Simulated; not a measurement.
Single-point calculation of W2N

W2N (P-3m1, 9 atoms in the cell), computed with DFT, PBEsol, plane waves, PAW, no spin polarisation.

The structure derives from a Materials Project entry. Some settings of this run were made unusual or wrong on purpose.

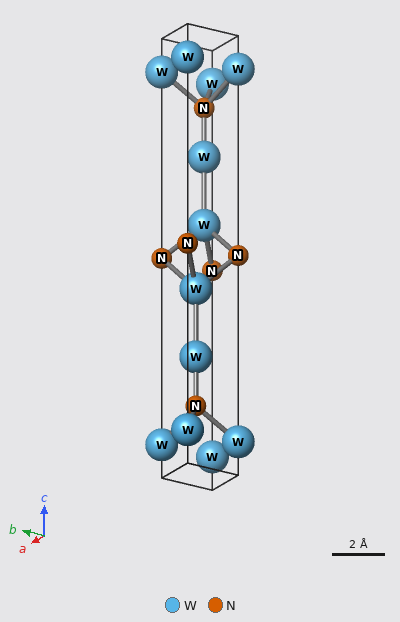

Figure 1. The input geometry (ball-and-stick view of the cell of the calculation, seen at an oblique angle). An atom can appear more than once, as a periodic image. Near neighbours in the periodic cell (some may lie outside the picture): W has 3 N at 2.18 to 2.26 Å and 1 W at 2.65 to 2.71 Å; W has 1 N at 1.95 Å and 1 W at 2.71 Å; N has 6 W at 2.26 Å; N has 4 W at 1.95 to 2.18 Å.

The input:
```yaml
crystal:
  lattice:
    - [3.0266614596, 0.0, 0.0]
    - [-1.5133307298, 2.6211657126, 0.0]
    - [0.0, 0.0, 17.4516838]
  atoms:
    - { symbol: W, position: [0.0, 0.0, 0.0759303595] }
    - { symbol: W, position: [0.0, 0.0, 0.9240696405] }
    - { symbol: W, position: [0.3333333333, 0.6666666667, 0.262517707] }
    - { symbol: W, position: [0.6666666667, 0.3333333333, 0.737482293] }
    - { symbol: W, position: [0.3333333333, 0.6666666667, 0.417606774] }
    - { symbol: W, position: [0.6666666667, 0.3333333333, 0.582393226] }
    - { symbol: "N", position: [0.0, 0.0, 0.5] }
    - { symbol: "N", position: [0.3333333333, 0.6666666667, 0.1506839325] }
    - { symbol: "N", position: [0.6666666667, 0.3333333333, 0.8493160675] }
basis:
  ecutwfc: 420
kpoints:
  mp_grid: { grid: [18, 18, 4] }
hamiltonian:
  xc: pbesol
scf:
  occupations: { method: methfessel_paxton, width: 5.0 }
  max_iter: 60
output:
  forces: true
  eigenvalues: true
  stress: true
```

Launched with:
```bash
dft run input.yaml --threads 2 --pin off --max-ram 5120MiB --backend cpu --events-out ev --progress --plain --runs-dir out
```

Output:
```
band count auto-derived: 115 (N_el = 99.0; filled up to band 50; 60 by the electrons, moments and atoms)
Engine: dft, x86_64-unknown-linux-gnu
Pseudopotentials: kind: paw
Pseudopotential: W, paw, valence charge 14, recommended cutoff 420 eV (normal), W.paw
Pseudopotential: N, paw, valence charge 5, recommended cutoff 420 eV (normal), N.paw
Functional definition: PBEsol
  exchange = pbesol_x
  correlation = pbesol_c
Crystal: 9 atoms, lattice volume = 138.451 Å³
Basis set: ecut = 420 eV, 2651 PW (Γ), exchange–correlation on 48×48×240 points (8 copies of the dense FFT grid, shifted against one another)
Bands: 115, of which v1, the nominal top of the filled ones, is band 50 counted from 1 (49 counted from 0)
Symmetry: 12 space group operations
Space group: P-3m1 (ITA 164), of the structure as read, at distance tolerance 5.2e-5 Å
k-points: 138 of 1296
Non-local potential: W, projectors of the file, l = 0: 3, l = 1: 2, l = 2: 2, l = 3: 1
Non-local potential: N, projectors of the file, l = 0: 2, l = 1: 2, l = 2: 1
PAW form: soft (Blöchl's): semilocal exchange-correlation on the pseudo side does not see the compensation charge
PAW frozen core: W, regenerated for the run's functional, and the local potential with it (the file was generated under x = pbe(κ = 0.804, μ = 0.2195149727645171), c = pbe(β = 0.06672455060314922))
PAW frozen core: N, regenerated for the run's functional, and the local potential with it (the file was generated under x = pbe(κ = 0.804, μ = 0.2195149727645171), c = pbe(β = 0.06672455060314922))
PAW one-centre angular grid: W, 590 points (default); XC on 64 Gauss nodes
PAW one-centre angular grid: N, 110 points (default); XC on 64 Gauss nodes
Initial density: superposition of atomic densities (neutral atoms: chi_scale 0, normalization atom), corrected by the library's trained network
Initial wavefunctions: pseudopotential atomic-orbital guess
Functional: x = pbesol(κ = 0.804, μ = 0.12345679012345678), c = pbesol(β = 0.046)
SCF iter   1: F=—  HF=-62672.908554 eV  |F-HF|=—  |Δ(HF+E_count)|=         —  Δρ=3.33e-2  dr2=1.23e1  ethr=1.77e-3  ⟨swp⟩=7.7  Hψ=89575  notcnv=0
preconditioner: auto → Kerker (q_TF=auto, 2.580 Å⁻¹)  [metal: Δε(μ)=0.003 eV  Ē_g=17.488 eV  σ=5.000 eV  W_gap=0.00  n_scr=44 (ndim 8)  ℏωp=22.5 eV  f_vac=0.000  D(μ)=7.54/eV (n_scr^D=82)]
SCF iter   2: F=—  HF=-62672.583756 eV  |F-HF|=—  |Δ(HF+E_count)|=   3.25e-1  S|Δr|=    0.00e0  Δρ=1.84e-2  dr2=4.42e0  ethr=1.77e-3  ⟨swp⟩=1.0  Hψ=18354  notcnv=0
SCF iter   3: F=—  HF=-62672.414509 eV  |F-HF|=—  |Δ(HF+E_count)|=   1.69e-1  S|Δr|=    0.00e0  Δρ=2.40e-3  dr2=9.87e-2  ethr=1.77e-3  ⟨swp⟩=1.0  Hψ=15870  notcnv=0
SCF iter   4: F=—  HF=-62672.409416 eV  |F-HF|=—  |Δ(HF+E_count)|=   5.09e-3  S|Δr|=    0.00e0  Δρ=7.51e-4  dr2=3.17e-3  ethr=9.97e-5  ⟨swp⟩=1.0  Hψ=18354  notcnv=0
SCF iter   5: F=—  HF=-62672.409231 eV  |F-HF|=—  |Δ(HF+E_count)|=   1.85e-4  S|Δr|=    0.00e0  Δρ=1.68e-4  dr2=2.35e-4  ethr=3.20e-6  ⟨swp⟩=1.6  Hψ=18279  notcnv=0
SCF iter   6: F=—  HF=-62672.409231 eV  |F-HF|=—  |Δ(HF+E_count)|=   6.18e-7  S|Δr|=    0.00e0  Δρ=4.00e-5  dr2=5.11e-6  ethr=2.37e-7  ⟨swp⟩=1.4  Hψ=17529  notcnv=0
SCF iter   7: F=—  HF=-62672.409375 eV  |F-HF|=—  |Δ(HF+E_count)|=   1.44e-4  S|Δr|=    0.00e0  Δρ=1.10e-5  dr2=5.53e-7  ethr=5.16e-9  ⟨swp⟩=1.3  Hψ=17759  notcnv=0
SCF iter   8: F=-62672.409375 eV  HF=-62672.409375 eV  |F-HF|=2.24e-8  |Δ(HF+E_count)|=   4.45e-8  S|Δr|=    0.00e0  Δρ=2.81e-6  dr2=3.27e-8  ethr=1.01e-10  ⟨swp⟩=9.1  Hψ=62738  notcnv=0
SCF 1 converged in 8 iterations: F = -62672.409375 eV  dr2 = 3.27e-8
  greatest PAW one-centre occupation: 1.000 electrons in one spin orbital (limit 2), on the W atom at site 1 (counted from 0), in its partial waves of l = 0
SCF converged after 8 iterations
Stability not checked: this state was not tested for a lower state beside it, because cold or Methfessel-Paxton smearing, or corrected tetrahedra, fill the levels in a way that the test cannot read (fill_not_monotonic; see scf.lower_state_search)
Free energy (F): -62672.409375 eV
Harris-Foulkes:  -62672.409375 eV  (|F-HF|=2.24e-8)
Internal energy: -62660.500972 eV  (E = F + TS)
E sigma→0 (E₀):  -62669.432274 eV
Entropy (-TS):   -11.908403 eV (-1323.156 meV/atom)
Fermi energy:    16.421133 eV
Step filling:    the computed levels leave a gap of 0.0018 eV = 0.0 smearing widths at the electron count; against every level under it full and every level over it empty, smearing changes F+E_penalty+E_count by -3759.181 meV and its σ→0 estimate by -782.080 meV
--- Per-component energies (eV) ---
  E_band       = -877.629665
  E_kinetic    = 3063.710686
  E_local      = -5403.052775  (includes V_loc(G=0)·N_el)
  E_nonlocal   = 164.928411
  E_hartree    = 1875.449229
  E_xc         = -1749.634936
  E_vxc        = -1633.546213  (∫ρ·V_xc dr)
  E_paw        = -50983.904681  (= ΣΔE_a)
  E_vpaw       = -820.565932  (= ΣTr[D̂ρ^β])
  E_aug_tail   = -0.000154  (compensation charges beyond the density's cutoff)
  E_ewald      = -9629.411801
  E_core_change = 1.415050  (= ΣΔE_core)
  E_smearing   = -11.908403  (= −TS)
  E_closure    = 0.000000  (closes the sum)
  Σ components = -62672.409375   (vs F -62672.409375, Δ=0.00e0)
--- Forces (eV/Å), atoms counted from 1 ---
  atom   1  W      0.00000000     0.00000000     2.81282575
  atom   2  W     -0.00000000    -0.00000000    -2.81282575
  atom   3  W     -0.00000000    -0.00000000    -0.34334758
  atom   4  W      0.00000000     0.00000000     0.34334758
  atom   5  W      0.00000000    -0.00000000     2.03265364
  atom   6  W     -0.00000000     0.00000000    -2.03265364
  atom   7  N      0.00000000     0.00000000     0.00000000
  atom   8  N     -0.00000000     0.00000000    -2.46095647
  atom   9  N      0.00000000    -0.00000000     2.46095647
  max |Σ_I F_I| component: 4.44e-16 eV/Å
--- Stress (GPa, compression-positive) ---
      -20.934337       0.000000       0.000000
        0.000000     -20.934337       0.000000
        0.000000       0.000000     -11.064654
  P = ⅓ Tr σ = -17.6444 GPa (-176.444 kbar)
--- Band table (eV; the first three rows and the last of 138) ---
  k-point 0: bands = ["-57.8198", "-57.8099", "-57.8041", "-57.7753", "-57.5038", "-57.5037", "-22.3586", "-22.3114", "-22.2192", "-21.8197", "-21.8197", "-21.7926", "-21.7926", "-21.7839", "-21.7839", "-21.7750", "-21.7651", "-21.7628", "-21.7628", "-21.6990", "-21.4457", "-21.4457", "-21.4457", "-21.4457", "0.1226", "0.8143", "0.9053", "8.1120", "8.5990", "9.2439", "10.3734", "10.8870", "12.2079", "12.2079", "12.3561", "12.8153", "12.8225", "12.8225", "12.8478", "12.8478", "13.5868", "13.6590", "15.5184", "15.5692", "15.5692", "16.1497", "16.1497", "16.1702", "16.2463", "16.2463", "16.4799", "16.6195", "16.6195", "16.6248", "16.6248", "17.0926", "17.0926", "17.3088", "17.3088", "17.9164", "17.9164", "18.9298", "18.9298", "19.7371", "19.7371", "20.2330", "20.8477", "20.8477", "20.8507", "20.8507", "21.0520", "22.8632", "24.7009", "25.0232", "25.5933", "27.3514", "27.3705", "27.8817", "29.1297", "29.5182", "31.2927", "31.8527", "32.1821", "32.1821", "32.3822", "32.3822", "33.3085", "33.3085", "33.3835", "33.4698", "34.0035", "35.2710", "35.2710", "35.3182", "35.4427", "35.4427", "35.7276", "35.9634", "35.9634", "36.0821", "36.0821", "37.2931", "37.5274", "38.3316", "38.3316", "38.5933", "39.2223", "39.2223", "40.7848", "40.8657", "41.1285", "41.1285", "41.7038", "41.7038", "41.8670"]
  k-point 1: bands = ["-57.8198", "-57.8099", "-57.8041", "-57.7753", "-57.5038", "-57.5037", "-22.3562", "-22.3158", "-22.2167", "-21.8197", "-21.8197", "-21.7926", "-21.7926", "-21.7901", "-21.7839", "-21.7839", "-21.7628", "-21.7628", "-21.7454", "-21.7041", "-21.4458", "-21.4458", "-21.4457", "-21.4457", "0.1227", "0.8128", "0.9067", "8.0927", "8.6663", "9.1657", "10.4600", "10.8266", "12.2078", "12.2078", "12.3612", "12.8180", "12.8230", "12.8230", "12.8472", "12.8472", "13.5539", "13.6834", "15.5319", "15.5691", "15.5691", "16.1549", "16.1549", "16.1986", "16.2412", "16.2412", "16.4403", "16.6244", "16.6244", "16.6311", "16.6311", "17.0944", "17.0944", "17.2450", "17.2450", "18.0510", "18.0510", "18.7562", "18.7562", "19.9153", "19.9153", "20.1820", "20.5954", "20.5954", "21.0145", "21.0145", "21.1641", "22.7622", "24.7355", "25.0350", "25.6628", "26.9397", "27.7078", "27.8865", "29.1903", "29.4793", "31.3357", "31.9082", "32.1212", "32.1212", "32.4595", "32.4595", "32.7468", "33.3389", "33.3389", "33.8898", "34.0997", "35.1054", "35.1054", "35.1982", "35.1982", "35.2645", "35.9431", "36.1894", "36.1894", "36.4257", "36.4257", "37.2887", "37.3900", "38.1379", "38.1379", "38.5349", "38.9913", "38.9914", "40.4630", "41.1160", "41.4624", "41.4624", "41.9238", "41.9238", "42.0937"]
  k-point 2: bands = ["-57.8198", "-57.8099", "-57.8041", "-57.7753", "-57.5038", "-57.5037", "-22.3533", "-22.3207", "-22.2142", "-21.8197", "-21.8197", "-21.7974", "-21.7926", "-21.7926", "-21.7839", "-21.7839", "-21.7628", "-21.7628", "-21.7288", "-21.7138", "-21.4458", "-21.4458", "-21.4457", "-21.4457", "0.1228", "0.8113", "0.9081", "8.0759", "8.7532", "9.0684", "10.5964", "10.7136", "12.2077", "12.2077", "12.3662", "12.8206", "12.8234", "12.8234", "12.8466", "12.8466", "13.5304", "13.6984", "15.5455", "15.5689", "15.5689", "16.1608", "16.1608", "16.2353", "16.2353", "16.2425", "16.3852", "16.6305", "16.6305", "16.6371", "16.6371", "17.0987", "17.0987", "17.1884", "17.1884", "18.2430", "18.2430", "18.5371", "18.5371", "20.1391", "20.1695", "20.1695", "20.3513", "20.3513", "21.0716", "21.0716", "21.2771", "22.6553", "24.7623", "25.0490", "25.7556", "26.7129", "27.8482", "27.8816", "29.2784", "29.4150", "31.3699", "32.0805", "32.0805", "32.1912", "32.2017", "32.5172", "32.5172", "33.3719", "33.3719", "33.7974", "34.4926", "34.9871", "34.9871", "35.0307", "35.0307", "35.1122", "36.1828", "36.3849", "36.3850", "36.7305", "36.7305", "37.1442", "37.4387", "37.9031", "37.9031", "38.3834", "38.7785", "38.7785", "40.2871", "41.4610", "41.9255", "41.9255", "42.0425", "42.1884", "42.1884"]
  k-point 137: bands = ["-57.7824", "-57.7704", "-57.7704", "-57.7385", "-57.4683", "-57.4683", "-22.2438", "-22.1980", "-22.1980", "-22.1819", "-22.1819", "-22.1749", "-22.1335", "-22.1227", "-22.1227", "-22.1157", "-22.1157", "-21.7835", "-21.7819", "-21.7819", "-21.7819", "-21.6713", "-21.6693", "-21.6693", "1.3117", "1.9745", "1.9745", "9.8349", "9.8349", "10.5613", "10.5613", "10.6115", "11.0230", "11.0230", "11.0400", "11.4737", "13.6503", "13.6503", "13.8036", "13.8917", "13.8917", "13.9303", "15.5247", "15.6704", "15.6704", "15.9527", "15.9527", "16.0236", "16.3033", "16.3167", "16.3167", "16.5411", "16.5411", "17.1973", "17.7263", "18.4207", "18.4207", "19.4130", "19.5533", "19.5872", "19.5872", "20.3877", "20.3877", "21.2560", "21.2560", "21.2733", "21.7460", "21.8361", "21.8361", "24.6965", "24.6965", "24.7957", "25.3758", "26.2814", "26.2814", "26.5145", "26.5145", "27.1059", "27.3255", "27.3255", "27.3954", "27.9225", "28.4238", "28.4238", "29.9136", "29.9136", "29.9653", "30.8436", "30.8436", "31.3862", "33.0259", "33.0259", "33.7162", "33.7578", "34.0495", "34.0495", "35.2532", "35.4690", "35.4690", "37.5003", "37.5004", "37.6333", "38.6080", "38.6080", "39.5129", "39.7826", "40.0840", "40.0840", "40.7919", "40.7919", "41.0568", "42.0532", "42.2237", "42.2237", "42.5499"]
```

Outcome:

| quantity | value |
| --- | --- |
| outcome | converged |
| space group (tolerance 0.01 Å) | P-3m1 (164) |
| electrons treated | 99 |
| free energy | −62672.4094 eV |
| Fermi energy | 16.421 eV |
| gap on the k-point mesh | none (metallic) |
| pressure | −17.64 GPa |
| largest force (length of the vector) | 2.813 eV/Å |
| hardware | 2 threads of Intel Xeon @ 2.90GHz (Ice Lake), 16 GiB of memory available, shared host |
| wall time | 54 s (CPU time 1.8 min) |
| peak memory | 1.7 GiB |

This input holds a deliberate fault: a smearing of electronvolts (`scf.occupations`). So wide a smearing fills empty bands and washes out gaps and moments. The program still converged, but the numbers can't be taken as results for the intended system.
